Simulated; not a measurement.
# Preparing Li2S (Fm-3m) as a host crystal

Aim: the runs on the perfect crystal Li2S (Fm-3m) that a defect calculation needs first.

Method: plane-wave PAW DFT, PBE; relaxation of the host's cell and atoms; PAW set soft_1, in the first sound run; inputs show where later runs differ.

### Step 1. Set-up

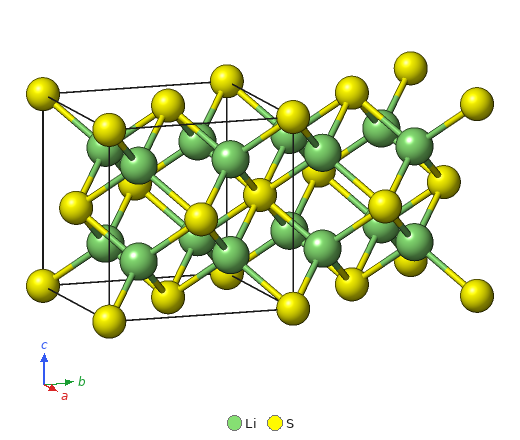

The starting structure, seen slightly off an axis (lithium green, sulfur yellow). 1×2×1 cells are drawn. This picture shows the conventional cell, with its axes. Some periodic images of atoms are drawn too.

### Step 2. Host cell relaxation

Lattice and positions are set free, within the symmetry that the program keeps.

Contents of cell/input.yaml:

```yaml
crystal:
  lattice:
    - [0.0, 2.8351678, 2.8351678]
    - [2.8351678, 0.0, 2.8351678]
    - [2.8351678, 2.8351678, 0.0]
  atoms:
    - { symbol: Li, position: [0.75, 0.75, 0.75] }
    - { symbol: Li, position: [0.25, 0.25, 0.25] }
    - { symbol: S, position: [0.0, 0.0, 0.0] }
basis:
  ecutwfc: 420
  xc_grid: 2
hamiltonian:
  xc: pbe
  pseudopotentials: { kind: paw, paw: { folder: soft_1 } }
kpoints:
  mp_grid: { grid: [8, 8, 8] }
scf:
  occupations: { method: fixed }
  max_iter: 100
relax:
  f_tol: 0.005
  max_steps: 60
  cell: {}
output:
  forces: true
  stress: true
checkpoint:
  write: "../cell.run"
  compress: false
  write_wavefunctions: false
  write_every: 100000
```

Command:

```sh
$ dft run input.yaml --threads 4 --pin off --max-ram 17899MiB --backend cpu --events-out ev --progress --plain --runs-dir out
```

Numbers of over 12 decimals in the logs are rounded to 6 here.

The log of the run:

```text
[... repeated set-up lines and file paths are left out, and long positions are rounded to six places ...]
Engine: dft, x86_64-unknown-linux-gnu
Pseudopotentials: kind: paw
Pseudopotential: Li, paw, valence charge 3, recommended cutoff 420 eV (normal), soft_1/Li.paw
Pseudopotential: S, paw, valence charge 6, recommended cutoff 420 eV (normal), soft_1/S.paw
Functional definition: PBE
  parameter kappa = 0.804
  parameter beta = 0.066725
  exchange = pbe_x(kappa = kappa, mu = beta*pi^2/3)
  correlation = pbe_c(beta = beta)
Crystal: 3 atoms, lattice volume = 45.579 Å³
Basis set: ecut = 420 eV, 893 PW (Γ), exchange–correlation on 54×54×54 points (8 copies of the dense FFT grid, shifted against one another)
Bands: 10, of which v1, the nominal top of the filled ones, is band 6 counted from 1 (5 counted from 0)
Symmetry: 48 space group operations
Space group: Fm-3m (ITA 225), of the structure as read, at distance tolerance 3.6e-5 Å
k-points: 29 of 512
Non-local potential: Li, projectors of the file, l = 0: 3, l = 1: 2, l = 2: 1
Non-local potential: S, projectors of the file, l = 0: 2, l = 1: 2, l = 2: 1
PAW form: soft (Blöchl's): semilocal exchange-correlation on the pseudo side does not see the compensation charge
PAW one-centre angular grid: Li, 110 points (default); XC on 96 Gauss nodes
PAW one-centre angular grid: S, 110 points (default); XC on 64 Gauss nodes
Initial density: superposition of atomic densities (chi_scale 0.1, normalization cell, long waves kept (reshape's long-wave potential 0.00 eV rms))
Initial wavefunctions: pseudopotential atomic-orbital guess
Functional: x = pbe(κ = 0.804, μ = 0.219515), c = pbe(β = 0.066725)
SCF iter   1: F=—  HF=-1315.554625 eV  |F-HF|=—  |Δ(HF+E_count)|=         —  Δρ=2.59e-2  dr2=3.02e-1  ethr=3.10e-3  ⟨swp⟩=4.9  Hψ=1820  notcnv=0  defer=44
preconditioner: auto → none  [insulator: Δε(μ)=3.375 eV  Ē_g=10.921 eV  n_scr=8 (ndim 8)  ℏωp=15.6 eV  f_vac=0.000  ε∞_Penn≈3.0]
SCF iter   2: F=—  HF=-1315.495263 eV  |F-HF|=—  |Δ(HF+E_count)|=   5.94e-2  Δρ=1.29e-2  dr2=6.52e-2  ethr=2.52e-3  ⟨swp⟩=2.0  Hψ=585  notcnv=0  defer=48
SCF iter   3: F=—  HF=-1315.506336 eV  |F-HF|=—  |Δ(HF+E_count)|=   1.11e-2  Δρ=2.58e-3  dr2=6.35e-3  ethr=5.43e-4  ⟨swp⟩=2.5  Hψ=443  notcnv=0  defer=49
SCF iter   4: F=—  HF=-1315.504795 eV  |F-HF|=—  |Δ(HF+E_count)|=   1.54e-3  Δρ=4.70e-4  dr2=1.34e-4  ethr=5.29e-5  ⟨swp⟩=2.1  Hψ=460  notcnv=0  defer=52
SCF iter   5: F=—  HF=-1315.504901 eV  |F-HF|=—  |Δ(HF+E_count)|=   1.06e-4  Δρ=1.58e-4  dr2=2.09e-5  ethr=1.12e-6  ⟨swp⟩=2.0  Hψ=470  notcnv=0  defer=52
SCF iter   6: F=—  HF=-1315.504887 eV  |F-HF|=—  |Δ(HF+E_count)|=   1.38e-5  Δρ=3.22e-5  dr2=9.35e-7  ethr=1.75e-7  ⟨swp⟩=2.3  Hψ=383  notcnv=0  defer=4
SCF iter   7: F=-1315.504887 eV  HF=-1315.504887 eV  |F-HF|=2.02e-11  |Δ(HF+E_count)|=   1.94e-7  Δρ=2.10e-6  dr2=2.82e-9  ethr=8.33e-10  ⟨swp⟩=5.0  Hψ=973  notcnv=0
SCF 1 converged in 7 iterations: F = -1315.504887 eV  dr2 = 2.82e-9
  greatest PAW one-centre occupation: 1.000 electrons in one spin orbital (limit 2), on the Li atom at site 1 (counted from 0), in its partial waves of l = 0
relax step   1: F+E_penalty+E_count = -1315.50488715 eV  Δ(F+E_penalty+E_count) = +0.000e0 eV  max|allowed force component| = 2.159e-17 eV/Å  Δτ_max = 0.0000 Å  P = +0.795 GPa  Ω = 45.579 Å³  (7 SCF iters, dr2 threshold 1.00e-7 eV, accepted)
[... the SCF cycles and remarks between the steps are left out from here to the last step ...]
relax step   2: F+E_penalty+E_count = -1315.50668798 eV  Δ(F+E_penalty+E_count) = -1.801e-3 eV  max|allowed force component| = 7.016e-17 eV/Å  Δτ_max = 0.0000 Å  P = +0.295 GPa  Ω = 46.116 Å³  energy of the carried Pulay correction = -1.651e-5 eV  (3 SCF iters, dr2 threshold 3.00e-7 eV, accepted)
relax step   3: F+E_penalty+E_count = -1315.50698141 eV  Δ(F+E_penalty+E_count) = -2.934e-4 eV  max|allowed force component| = 5.628e-17 eV/Å  Δτ_max = 0.0000 Å  P = +0.008 GPa  Ω = 46.438 Å³  energy of the carried Pulay correction = -2.633e-5 eV  (3 SCF iters, dr2 threshold 2.18e-7 eV, accepted)
Initial wavefunctions: pseudopotential atomic-orbital guess (no wavefunctions were taken with the density)
iter 1 solved again at ethr=7.65e-7 eV; its pass at ethr=3.10e-3 eV (dr2=9.18e-5 eV) is discarded
SCF iter   1: F=—  HF=-1315.506954 eV  |F-HF|=—  |Δ(HF+E_count)|=         —  Δρ=7.11e-5  dr2=7.73e-8  ethr=7.65e-7  ⟨swp⟩=3.0  Hψ=2528  notcnv=0  defer=49
eigensolver tolerance schedule: the retry pair's looser diagonalisation over-reported the residual by 1186.70 of it (diagonalisation noise at 0.41 of the residual, at the tolerance the schedule requests for it); [...]
SCF iter   2: F=—  HF=-1315.506993 eV  |F-HF|=—  |Δ(HF+E_count)|=   3.93e-5  Δρ=3.57e-5  dr2=1.73e-8  ethr=6.44e-10  ⟨swp⟩=3.1  Hψ=528  notcnv=0  defer=36
SCF iter   3: F=—  HF=-1315.507009 eV  |F-HF|=—  |Δ(HF+E_count)|=   1.57e-5  Δρ=6.58e-6  dr2=2.29e-9  ethr=1.44e-10  ⟨swp⟩=2.3  Hψ=416  notcnv=0  defer=36
SCF iter   4: F=—  HF=-1315.507009 eV  |F-HF|=—  |Δ(HF+E_count)|=   5.25e-7  Δρ=9.02e-7  dr2=4.70e-11  ethr=1.91e-11  ⟨swp⟩=2.0  Hψ=403  notcnv=0  defer=36
SCF iter   5: F=-1315.507009 eV  HF=-1315.507009 eV  |F-HF|=9.37e-11  |Δ(HF+E_count)|=   8.62e-9  Δρ=1.44e-7  dr2=7.67e-12  ethr=1.00e-12  ⟨swp⟩=5.9  Hψ=1118  notcnv=0
SCF 4 converged in 5 iterations: F = -1315.507009 eV  dr2 = 7.67e-12
relax step   4: F+E_penalty+E_count = -1315.50700944 eV  Δ(F+E_penalty+E_count) = -2.803e-5 eV  max|allowed force component| = 7.209e-17 eV/Å  Δτ_max = 0.0000 Å  P = +0.008 GPa  Ω = 46.438 Å³  stress off target by 7.94e-3 GPa  SCF on the basis re-selected at this cell (its energy is not comparable with the rows above)  (5 SCF iters)
basis re-selected at this cell: Δ(F+E_penalty+E_count) = -2.803e-5 eV, ΔP = +0.000 GPa vs the last step (what re-selecting the basis moved, of the pressure what is left beyond the Pulay correction that the steps carried, after the strain that the cell walked [...]
SCF converged after 5 iterations
Free energy (F): -1315.507009 eV
Harris-Foulkes:  -1315.507009 eV  (|F-HF|=9.37e-11)
Internal energy: -1315.507009 eV  (E = F + TS)
E sigma→0 (E₀):  -1315.507009 eV
Fermi energy:    2.297311 eV
--- Per-component energies (eV) ---
  E_band       = -178.360787
  E_kinetic    = 140.403936
  E_local      = -390.385769  (includes V_loc(G=0)·N_el)
  E_nonlocal   = -4.973219
  E_hartree    = 114.596881
  E_xc         = -108.343306
  E_vxc        = -107.800864  (∫ρ·V_xc dr)
  E_paw        = -656.781073  (= ΣΔE_a)
  E_vpaw       = -44.799188  (= ΣTr[D̂ρ^β])
  E_aug_tail   = 0.000528  (compensation charges beyond the density's cutoff)
  E_ewald      = -410.024988
  E_smearing   = -0.000000  (= −TS)
  E_closure    = -0.000000  (closes the sum)
  Σ components = -1315.507009   (vs F -1315.507009, Δ=0.00e0)
--- Forces (eV/Å), atoms counted from 1 ---
  atom   1  Li    -0.00000000    -0.00000000    -0.00000000
  atom   2  Li     0.00000000     0.00000000     0.00000000
  atom   3  S      0.00000000    -0.00000000    -0.00000000
  max |Σ_I F_I| component: 2.31e-17 eV/Å
--- Stress (GPa, compression-positive) ---
        0.007944      -0.000000      -0.000000
       -0.000000       0.007944      -0.000000
       -0.000000      -0.000000       0.007944
  P = ⅓ Tr σ = 0.0079 GPa (0.079 kbar)
--- Relaxed structure (3 steps of the walk, 3 accepted, 1 SCFs on fresh bases) ---
  F+E_penalty+E_count = -1315.50700944 eV   max|allowed force component| = 7.209e-17 eV/Å   (the final SCF, on the basis selected at the relaxed cell)
  cell:  # Å, volume = 46.4379 Å³
    - [0, 2.852862, 2.852862]
    - [2.852862, 0, 2.852862]
    - [2.852862, 2.852862, 0]
  atoms:
    - { symbol: Li, position: [0.750000, 0.750000, 0.750000] }
    - { symbol: Li, position: [0.25, 0.25, 0.25] }
    - { symbol: S, position: [0, 0, 0] }
```

Wall time 0.77 s (4 threads of Intel Xeon Platinum 8488C (Sapphire Rapids), shared host); peak memory 0.36 GiB.

Relaxation path:

| step | energy less that of the first step (eV) | largest force component (eV/Å) | pressure (GPa) | volume (Å³) |
| --- | --- | --- | --- | --- |
| 1 | 0.0000 | 0.0000 | 0.80 | 45.58 |
| 2 | -0.0018 | 0.0000 | 0.29 | 46.12 |
| 3 | -0.0021 | 0.0000 | 0.01 | 46.44 |
| 4* | -0.0021 | 0.0000 | 0.01 | 46.44 |

Relaxation steps marked * repeat the geometry before them on a plane-wave basis chosen anew for their cell, so energy and pressure can jump there.

Forces are held to the 48 operations that the run works with; a distortion that breaks them can't arise in this run.

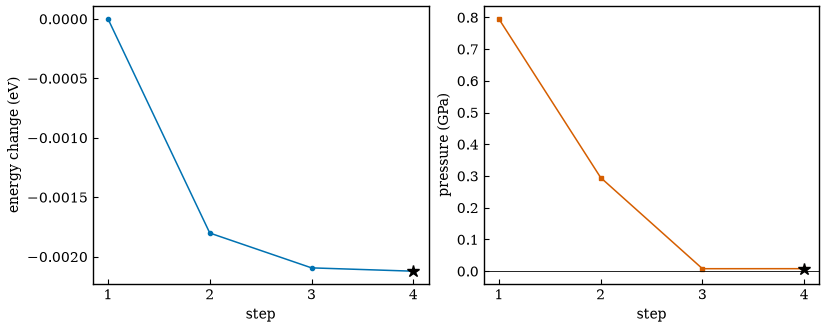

Energy and pressure along the relaxation. Stars mark steps on a basis chosen anew.

| conventional cell, symmetrised | before | after | change |
| --- | --- | --- | --- |
| a (Å) | 5.670 | 5.706 | +0.6 % |
| b (Å) | 5.670 | 5.706 | +0.6 % |
| c (Å) | 5.670 | 5.706 | +0.6 % |
| volume (Å³/atom) | 15.19 | 15.48 | +1.9 % |

The relaxed structure:

```
Li S
1.0
     0.00000    2.85286    2.85286
     2.85286    0.00000    2.85286
     2.85286    2.85286    0.00000
Li S
2 1
Direct
  0.75000 0.75000 0.75000
  0.25000 0.25000 0.25000
  0.00000 0.00000 0.00000
```

Numbers from this step:

```
pressure : 0.007944 GPa
```

The relaxation ends with a pressure of 0.01 GPa.

### Step 3. Defect free supercell relaxed in its symmetry

This step: plane-wave PAW DFT, PBE; relaxation of the defect-free supercell in its symmetry; PAW set soft_1.

System of this step: Li2S (Fm-3m). The cell holds 48 atoms: 32 Li and 16 S. Cell: a = 9.883 Å, b = 9.883 Å, c = 9.883 Å, α = 109.5°, β = 109.5°, γ = 109.5°.

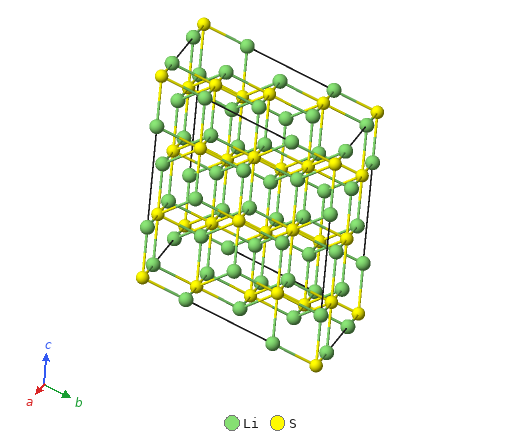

The cell of this step (lithium green, sulfur yellow). Some periodic images of atoms are drawn too.

Contents of pristine.symmetric/input.yaml:

```yaml
crystal:
  lattice:
    - [-5.7057248547, 5.7057248547, 5.7057248547]
    - [5.7057248547, -5.7057248547, 5.7057248547]
    - [5.7057248547, 5.7057248547, -5.7057248547]
  atoms:
    - { symbol: Li, position: [0.0, 0.0, 0.25] }
    - { symbol: Li, position: [0.0, 0.25, 0.0] }
    - { symbol: Li, position: [0.0, 0.5, 0.75] }
    - { symbol: Li, position: [0.0, 0.75, 0.5] }
    - { symbol: Li, position: [0.25, 0.0, 0.0] }
    - { symbol: Li, position: [0.25, 0.25, 0.75] }
    - { symbol: Li, position: [0.25, 0.5, 0.5] }
    - { symbol: Li, position: [0.25, 0.75, 0.25] }
    - { symbol: Li, position: [0.5, 0.0, 0.75] }
    - { symbol: Li, position: [0.5, 0.25, 0.5] }
    - { symbol: Li, position: [0.5, 0.5, 0.25] }
    - { symbol: Li, position: [0.5, 0.75, 0.0] }
    - { symbol: Li, position: [0.75, 0.0, 0.5] }
    - { symbol: Li, position: [0.75, 0.25, 0.25] }
    - { symbol: Li, position: [0.75, 0.5, 0.0] }
    - { symbol: Li, position: [0.75, 0.75, 0.75] }
    - { symbol: Li, position: [0.0, 0.0, 0.75] }
    - { symbol: Li, position: [0.0, 0.25, 0.5] }
    - { symbol: Li, position: [0.0, 0.5, 0.25] }
    - { symbol: Li, position: [0.0, 0.75, 0.0] }
    - { symbol: Li, position: [0.25, 0.0, 0.5] }
    - { symbol: Li, position: [0.25, 0.25, 0.25] }
    - { symbol: Li, position: [0.25, 0.5, 0.0] }
    - { symbol: Li, position: [0.25, 0.75, 0.75] }
    - { symbol: Li, position: [0.5, 0.0, 0.25] }
    - { symbol: Li, position: [0.5, 0.25, 0.0] }
    - { symbol: Li, position: [0.5, 0.5, 0.75] }
    - { symbol: Li, position: [0.5, 0.75, 0.5] }
    - { symbol: Li, position: [0.75, 0.0, 0.0] }
    - { symbol: Li, position: [0.75, 0.25, 0.75] }
    - { symbol: Li, position: [0.75, 0.5, 0.5] }
    - { symbol: Li, position: [0.75, 0.75, 0.25] }
    - { symbol: S, position: [0.0, 0.0, 0.0] }
    - { symbol: S, position: [0.0, 0.25, 0.75] }
    - { symbol: S, position: [0.0, 0.5, 0.5] }
    - { symbol: S, position: [0.0, 0.75, 0.25] }
    - { symbol: S, position: [0.25, 0.0, 0.75] }
    - { symbol: S, position: [0.25, 0.25, 0.5] }
    - { symbol: S, position: [0.25, 0.5, 0.25] }
    - { symbol: S, position: [0.25, 0.75, 0.0] }
    - { symbol: S, position: [0.5, 0.0, 0.5] }
    - { symbol: S, position: [0.5, 0.25, 0.25] }
    - { symbol: S, position: [0.5, 0.5, 0.0] }
    - { symbol: S, position: [0.5, 0.75, 0.75] }
    - { symbol: S, position: [0.75, 0.0, 0.25] }
    - { symbol: S, position: [0.75, 0.25, 0.0] }
    - { symbol: S, position: [0.75, 0.5, 0.75] }
    - { symbol: S, position: [0.75, 0.75, 0.5] }
basis:
  ecutwfc: 420
  xc_grid: 2
hamiltonian:
  xc: pbe
  pseudopotentials: { kind: paw, paw: { folder: soft_1 } }
kpoints:
  mp_grid: { grid: [1, 1, 1] }
scf:
  occupations: { method: fermi_dirac, width: 0.01 }
  max_iter: 100
  lower_state_search: "off"
output:
  forces: true
relax:
  f_tol: 0.015
  max_steps: 60
  escape_saddle: false
checkpoint:
  write: "../pristine.symmetric.run"
  compress: false
  write_wavefunctions: false
  write_every: 100000
```

The log of the run:

```text
[...]
Crystal: 48 atoms, lattice volume = 743.006 Å³
Basis set: ecut = 420 eV, 14579 PW (Γ), exchange–correlation on 144×144×144 points (8 copies of the dense FFT grid, shifted against one another)
Bands: 144, of which v1, the nominal top of the filled ones, is band 96 counted from 1 (95 counted from 0)
Symmetry: 768 space group operations
[...]
k-points: 1
[...]
SCF iter   1: F=—  HF=-21048.079180 eV  |F-HF|=—  |Δ(HF+E_count)|=         —  Δρ=2.59e-2  dr2=5.06e0  ethr=3.10e-3  ⟨swp⟩=6.0  Hψ=627  notcnv=0  defer=14
[...]
SCF iter   7: F=-21047.405215 eV  HF=-21047.405214 eV  |F-HF|=1.43e-7  |Δ(HF+E_count)|=   1.59e-5  Δρ=2.80e-6  dr2=5.24e-8  ethr=5.21e-11  ⟨swp⟩=3.0  Hψ=471  notcnv=0
SCF 1 converged in 7 iterations: F = -21047.405215 eV  dr2 = 5.24e-8
[...]
relax step   1: F+E_penalty+E_count = -21047.40521456 eV  Δ(F+E_penalty+E_count) = +0.000e0 eV  max|allowed force component| = 1.900e-23 eV/Å  Δτ_max = 0.0000 Å  (7 SCF iters, accepted)
SCF converged after 7 iterations
Free energy (F): -21047.405215 eV
[...]
Internal energy: -21047.405215 eV  (E = F + TS)
E sigma→0 (E₀):  -21047.405215 eV
Fermi energy:    4.018618 eV
[...]
--- Relaxed structure (1 steps of the walk, 1 accepted, 0 SCFs on fresh bases) ---
  F+E_penalty+E_count = -21047.40521456 eV   max|allowed force component| = 1.900e-23 eV/Å
  atoms:
    - { symbol: Li, position: [0.0, 0.0, 0.25] }
    - { symbol: Li, position: [0.0, 0.25, 0.0] }
    - { symbol: Li, position: [0.0, 0.5, 0.75] }
    - { symbol: Li, position: [0.0, 0.75, 0.5] }
    - { symbol: Li, position: [0.25, 0.0, 0.0] }
    - { symbol: Li, position: [0.25, 0.25, 0.75] }
    - { symbol: Li, position: [0.250000, 0.5, 0.5] }
    - { symbol: Li, position: [0.25, 0.75, 0.25] }
    - { symbol: Li, position: [0.5, 0.0, 0.75] }
    - { symbol: Li, position: [0.5, 0.250000, 0.5] }
    - { symbol: Li, position: [0.5, 0.5, 0.25] }
    - { symbol: Li, position: [0.5, 0.75, 0.0] }
    - { symbol: Li, position: [0.75, 0.0, 0.5] }
    - { symbol: Li, position: [0.75, 0.25, 0.25] }
    - { symbol: Li, position: [0.75, 0.5, 0.0] }
    - { symbol: Li, position: [0.75, 0.75, 0.75] }
    - { symbol: Li, position: [0.0, 0.0, 0.75] }
    - { symbol: Li, position: [0.0, 0.25, 0.5] }
    - { symbol: Li, position: [0.0, 0.5, 0.25] }
    - { symbol: Li, position: [0.0, 0.75, 0.0] }
    - { symbol: Li, position: [0.25, 0.0, 0.5] }
    - { symbol: Li, position: [0.25, 0.25, 0.25] }
    - { symbol: Li, position: [0.25, 0.5, 0.0] }
    - { symbol: Li, position: [0.250000, 0.75, 0.750000] }
    - { symbol: Li, position: [0.5, 0.0, 0.25] }
    - { symbol: Li, position: [0.5, 0.25, 0.0] }
    - { symbol: Li, position: [0.5, 0.5, 0.75] }
    - { symbol: Li, position: [0.5, 0.75, 0.5] }
    - { symbol: Li, position: [0.75, 0.0, 0.0] }
    - { symbol: Li, position: [0.75, 0.250000, 0.750000] }
    - { symbol: Li, position: [0.75, 0.5, 0.5] }
    - { symbol: Li, position: [0.750000, 0.750000, 0.25] }
    - { symbol: S, position: [0.0, 0.0, 0.0] }
    - { symbol: S, position: [0.0, 0.25, 0.75] }
    - { symbol: S, position: [0.0, 0.5, 0.5] }
    - { symbol: S, position: [0.0, 0.75, 0.25] }
    - { symbol: S, position: [0.25, 0.0, 0.75] }
    - { symbol: S, position: [0.25, 0.25, 0.5] }
    - { symbol: S, position: [0.250000, 0.5, 0.25] }
    - { symbol: S, position: [0.25, 0.75, 0.0] }
    - { symbol: S, position: [0.5, 0.0, 0.5] }
    - { symbol: S, position: [0.5, 0.250000, 0.25] }
    - { symbol: S, position: [0.5, 0.5, 0.0] }
    - { symbol: S, position: [0.5, 0.75, 0.75] }
    - { symbol: S, position: [0.75, 0.0, 0.25] }
    - { symbol: S, position: [0.75, 0.25, 0.0] }
    - { symbol: S, position: [0.75, 0.5, 0.75] }
    - { symbol: S, position: [0.75, 0.75, 0.5] }
```

Wall time 1.3 s (4 threads); peak memory 0.78 GiB; 4.4 s of CPU time.

The forces vanish from the start, and no atom moves.

[end of part 1 of 2]

[Logs are printed without paths, hosts, clocks, repeated set-up lines and the standing remarks that a program may print on its own settings, such as how far it seeks lower states.]

[Hosts, paths, dates, database ids (printed as entryN), source tags and the programs' standing remarks are cut or masked in the printed files.]

[Runs of the host that timed out are not shown.]

[For some hosts the program warned that the k-mesh of the response run may be too coarse for force constants and the static dielectric constant; such warnings are not always shown.]
